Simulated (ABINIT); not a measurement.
## G0W0 calculation of BaC₂ (part 1 of 3)

BaC₂ (3 atoms in the cell), computed with Kohn-Sham DFT of a periodic cell, PBEsol, PseudoDojo NC SR PBEsol v0.4 stringent, G0W0, no spin polarisation (ABINIT 10.8.3).

The structure derives from a Materials Project entry.

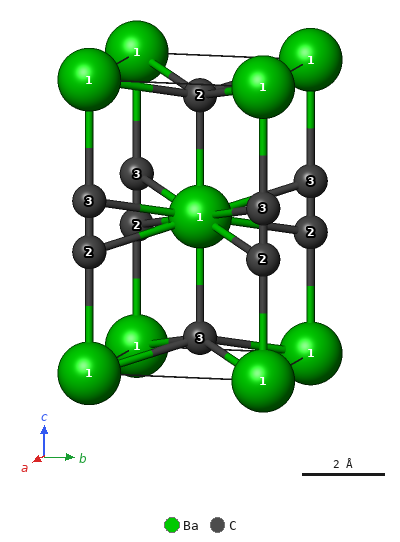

**Figure 1.** The structure (ball-and-stick view of the cell 2 times as large as that of the calculation, set on its symmetry axes, seen slightly off an axis; atoms are numbered from 1 in the order of the input). An atom can appear more than once, as a periodic image. Near neighbours in the periodic cell (some may lie outside the picture): Ba has 10 C at 3.00 to 3.18 Å; C has 5 Ba at 3.00 to 3.18 Å and 1 C at 1.26 Å.

**The input**
```
# Datasets
ndtset 4

# Pseudopotentials
pp_dirpath "./"
pseudos "Ba.upf, C.upf"

# Structure
acell 3*1.0 Angstrom
rprim
    -2.2035210000     2.2035210000     3.6344930000
     2.2035210000    -2.2035210000     3.6344930000
     2.2035210000     2.2035210000    -3.6344930000
ntypat 2
znucl 56 6
natom 3
typat 1 2 2
xred
            0.0            0.0            0.0
   0.4129920000   0.4129920000            0.0
   0.5870080000   0.5870080000            0.0

# Plane-wave basis
ecut 41.0

# k points
kptopt 1
ngkpt 4 4 4
nshiftk 1
shiftk 0.0 0.0 0.0
istwfk *1

# Exchange and correlation
ixc -116133

# Bands and occupations
occopt 1

# SCF cycle
nstep 80
diemac 6.0

# Output
iomode 3
prteig 0
prtebands 0

# Dataset 1: ground state
nband1 9
tolvrs1 1.0e-12
prtden1 1
prtwf1 0

# Dataset 2: empty bands at fixed density
iscf2 -2
getden2 1
nband2 123
nbdbuf2 10
tolwfr2 1.0e-12
nstep2 120
prtden2 0

# Dataset 3: screening
optdriver3 3
getwfk3 2
nband3 113
ecuteps3 6.5
ecutwfn3 25.0
inclvkb3 2
gwcalctyp3 2
nfreqim3 4
nfreqre3 10
freqremax3 30.0 eV

# Dataset 4: self-energy
optdriver4 4
getwfk4 2
nband4 113
ecuteps4 6.5
ecutsigx4 41.0
ecutwfn4 41.0
symsigma4 1
getscr4 3
gwcalctyp4 2
gw_qprange4 0
```

Command:
```bash
mpirun --bind-to none -np 4 abinit run.abi > log 2>&1
```

**Log**
```
.Version 10.8.3 of ABINIT
 DATASET    1 : space group I4/m m m (#139); Bravais tI (body-center tetrag.)
================================================================================
 Values of the parameters that define the memory need for DATASET  1.
     intxc =       0    ionmov =       0      iscf =       7    lmnmax =       6
     lnmax =       6     mgfft =      54  mpssoang =       3    mqgrid =    3001
     natom =       3  nloc_mem =       1    nspden =       1   nspinor =       1
    nsppol =       1      nsym =      16    n1xccc =    2501    ntypat =       2
    occopt =       1   xclevel =       2
       mpw =        5992          nfft =      157464          nkpt =          13
================================================================================
================================================================================

 DATASET    2 : space group I4/m m m (#139); Bravais tI (body-center tetrag.)
================================================================================
 Values of the parameters that define the memory need for DATASET  2.
     intxc =       0    ionmov =       0      iscf =      -2    lmnmax =       6
     lnmax =       6     mgfft =      54  mpssoang =       3    mqgrid =    3001
     natom =       3  nloc_mem =       1    nspden =       1   nspinor =       1
    nsppol =       1      nsym =      16    n1xccc =    2501    ntypat =       2
    occopt =       1   xclevel =       2
       mpw =        5992          nfft =      157464          nkpt =          13
================================================================================
================================================================================

 DATASET    3 : space group I4/m m m (#139); Bravais tI (body-center tetrag.)
================================================================================
 Values of the parameters that define the memory need for DATASET  3.
     intxc =       0    ionmov =       0      iscf =       7    lmnmax =       6
     lnmax =       6     mgfft =      45  mpssoang =       3    mqgrid =    3001
     natom =       3  nloc_mem =       1    nspden =       1   nspinor =       1
    nsppol =       1      nsym =      16    n1xccc =    2501    ntypat =       2
    occopt =       1   xclevel =       2
       mpw =        2872          nfft =       91125          nkpt =          13
================================================================================
================================================================================

 DATASET    4 : space group I4/m m m (#139); Bravais tI (body-center tetrag.)
================================================================================
 Values of the parameters that define the memory need for DATASET  4.
     intxc =       0    ionmov =       0      iscf =       7    lmnmax =       6
     lnmax =       6     mgfft =      54  mpssoang =       3    mqgrid =    3001
     natom =       3  nloc_mem =       1    nspden =       1   nspinor =       1
    nsppol =       1      nsym =      16    n1xccc =    2501    ntypat =       2
    occopt =       1   xclevel =       2
       mpw =        5992          nfft =      157464          nkpt =          13
================================================================================
================================================================================

--------------------------------------------------------------------------------
------------- Echo of variables that govern the present computation ------------
--------------------------------------------------------------------------------
 -outvars: echo values of preprocessed input variables --------
            acell      1.8897261259E+00  1.8897261259E+00  1.8897261259E+00 Bohr
              amu      1.37327000E+02  1.20110000E+01
           diemac      6.00000000E+00
             ecut1     4.10000000E+01 Hartree
             ecut2     4.10000000E+01 Hartree
             ecut3     2.50000000E+01 Hartree
             ecut4     4.10000000E+01 Hartree
          ecuteps1     0.00000000E+00 Hartree
          ecuteps2     0.00000000E+00 Hartree
          ecuteps3     6.50000000E+00 Hartree
          ecuteps4     6.50000000E+00 Hartree
         ecutsigx1     0.00000000E+00 Hartree
         ecutsigx2     0.00000000E+00 Hartree
         ecutsigx3     0.00000000E+00 Hartree
         ecutsigx4     4.10000000E+01 Hartree
          ecutwfn1     0.00000000E+00 Hartree
          ecutwfn2     0.00000000E+00 Hartree
          ecutwfn3     2.50000000E+01 Hartree
          ecutwfn4     4.10000000E+01 Hartree
        freqremax1     0.00000000E+00 Hartree
        freqremax2     0.00000000E+00 Hartree
        freqremax3     1.10247967E+00 Hartree
        freqremax4     0.00000000E+00 Hartree
           getden1          0
           getden2          1
           getden3          0
           getden4          0
           getscr1          0
           getscr2          0
           getscr3          0
           getscr4          3
           getwfk1          0
           getwfk2          0
           getwfk3          2
           getwfk4          2
        gwcalctyp1          0
        gwcalctyp2          0
        gwcalctyp3          2
        gwcalctyp4          2
             iscf1          7
             iscf2         -2
             iscf3          7
             iscf4          7
              ixc     -116133
           jdtset        1    2    3    4
         kptrlatt        4    0    0      0    4    0      0    0    4
          kptrlen      3.33124096E+01
            natom           3
            nband1          9
            nband2        123
            nband3        113
            nband4        113
           nbdbuf1          0
           nbdbuf2         10
           nbdbuf3          0
           nbdbuf4          0
           ndtset           4
          nfreqim1         -1
          nfreqim2         -1
          nfreqim3          4
          nfreqim4         -1
          nfreqre1         -1
          nfreqre2         -1
          nfreqre3         10
          nfreqre4         -1
            ngfft1         54      54      54
            ngfft2         54      54      54
            ngfft3         45      45      45
            ngfft4         54      54      54
             nkpt          13
           npweps1          0
           npweps2          0
           npweps3        371
           npweps4        371
          npwsigx1          0
          npwsigx2          0
          npwsigx3          0
          npwsigx4       5947
            nstep1         80
            nstep2        120
            nstep3         80
            nstep4         80
             nsym          16
           ntypat           2
        optdriver1          0
        optdriver2          0
        optdriver3          3
        optdriver4          4
           prtden1          1
           prtden2          0
           prtden3          1
           prtden4          1
        prtebands           0
           prteig           0
            prtwf1          0
            prtwf2          1
            prtwf3          1
            prtwf4          1
            rprim     -2.2035210000E+00  2.2035210000E+00  3.6344930000E+00
                       2.2035210000E+00 -2.2035210000E+00  3.6344930000E+00
                       2.2035210000E+00  2.2035210000E+00 -3.6344930000E+00
          spgroup         139
           tolvrs1     1.00000000E-12
           tolvrs2     0.00000000E+00
           tolvrs3     0.00000000E+00
           tolvrs4     0.00000000E+00
           tolwfr1     0.00000000E+00
           tolwfr2     1.00000000E-12
           tolwfr3     0.00000000E+00
           tolwfr4     0.00000000E+00
            typat      1  2  2
           xangst      0.0000000000E+00  0.0000000000E+00  0.0000000000E+00
                       1.3441296315E-17  5.4171234042E-17  3.0020330661E+00
                       6.3596610099E-17  3.2504758015E-17  4.2669529339E+00
            xcart      0.0000000000E+00  0.0000000000E+00  0.0000000000E+00
                       2.5400368813E-17  1.0236879624E-16  5.6730203159E+00
                       1.2018017562E-16  6.1425090438E-17  8.0633724372E+00
             xred      0.0000000000E+00  0.0000000000E+00  0.0000000000E+00
                       4.1299200000E-01  4.1299200000E-01  1.5341930110E-17
                       5.8700800000E-01  5.8700800000E-01  2.1806320002E-17
            znucl       56.00000    6.00000

================================================================================

 chkinp: Checking input parameters for consistency, jdtset=   1.

 chkinp: Checking input parameters for consistency, jdtset=   2.

 chkinp: Checking input parameters for consistency, jdtset=   3.

 chkinp: Checking input parameters for consistency, jdtset=   4.

================================================================================
== DATASET  1 ==================================================================

--- !DatasetInfo
iteration_state: {dtset: 1, }
dimensions: {natom: 3, nkpt: 13, mband: 9, nsppol: 1, nspinor: 1, nspden: 1, mpw: 5992, }
cutoff_energies: {ecut:  41.0, pawecutdg:  -1.0, }
electrons: {nelect:   1.80000000E+01, charge:   0.00000000E+00, occopt:   1.00000000E+00, tsmear:   1.00000000E-02, }
meta: {optdriver: 0, ionmov: 0, optcell: 0, iscf: 7, paral_kgb: 0, }
...

 Real(R)+Recip(G) space primitive vectors, cartesian coordinates (Bohr,Bohr^-1):
 R(1)= -4.1640512  4.1640512  6.8681964  G(1)=  0.0000000  0.1200754  0.0727993
 R(2)=  4.1640512 -4.1640512  6.8681964  G(2)=  0.1200754  0.0000000  0.0727993
 R(3)=  4.1640512  4.1640512 -6.8681964  G(3)=  0.1200754  0.1200754  0.0000000
 Unit cell volume ucvol=  4.7635949E+02 bohr^3
 Angles (23,13,12)=  1.25192029E+02  1.25192029E+02  8.12202093E+01 degrees

 getcut: wavevector=  0.0000  0.0000  0.0000  ngfft=  54  54  54
         ecut(hartree)=     41.000   => boxcut(ratio)=   2.07160

--- Pseudopotential description ------------------------------------------------
- pspini: atom type   1  psp file is ./Ba.upf
  56.00000  10.00000  180301                  znucl, zion, pspdat
12 -116133 2 -1 1936                          pspcod,pspxc,lmax,lloc,mmax
     nproj     2     2     2

- pspini: atom type   2  psp file is ./C.upf
   6.00000   4.00000  180301                  znucl, zion, pspdat
12 -116133 1 -1 1248                          pspcod,pspxc,lmax,lloc,mmax
     nproj     2     2     0

   5.62918521E+02                                ecore*ucvol(ha*bohr**3)
--------------------------------------------------------------------------------

================================================================================

--- !BeginCycle
iteration_state: {dtset: 1, }
solver: {iscf: 7, nstep: 80, nline: 4, wfoptalg: 0, }
tolerances: {tolvrs: 1.00E-12, }
...

     iter   Etot(hartree)      deltaE(h)  residm     vres2
 ETOT  1  -39.905785352334    -3.991E+01 1.072E-01 1.611E+03
 ETOT  2  -40.032335137242    -1.265E-01 6.848E-04 4.948E+02
 ETOT  3  -40.079365181204    -4.703E-02 1.774E-03 1.263E+01
 ETOT  4  -40.080403731469    -1.039E-03 4.622E-05 8.949E-02
 ETOT  5  -40.080411629614    -7.898E-06 5.182E-07 2.187E-03
 ETOT  6  -40.080411760064    -1.304E-07 4.476E-08 1.388E-04
 ETOT  7  -40.080411769182    -9.119E-09 1.068E-09 9.356E-06
 ETOT  8  -40.080411769828    -6.461E-10 2.477E-10 4.795E-07
 ETOT  9  -40.080411769864    -3.529E-11 2.213E-12 5.205E-09
 ETOT 10  -40.080411769865    -1.357E-12 2.949E-13 1.404E-10
 ETOT 11  -40.080411769865    -6.395E-14 7.282E-15 1.850E-12
 ETOT 12  -40.080411769863     2.238E-12 1.282E-15 5.385E-13

 At SCF step   12       vres2   =  5.38E-13 < tolvrs=  1.00E-12 =>converged.
```

Timing: a run of the ABINIT calculation behind this (3 atoms in its input) took 17 min of wall time on 4 MPI ranks of Arm Neoverse V2. The host was shared with other jobs.
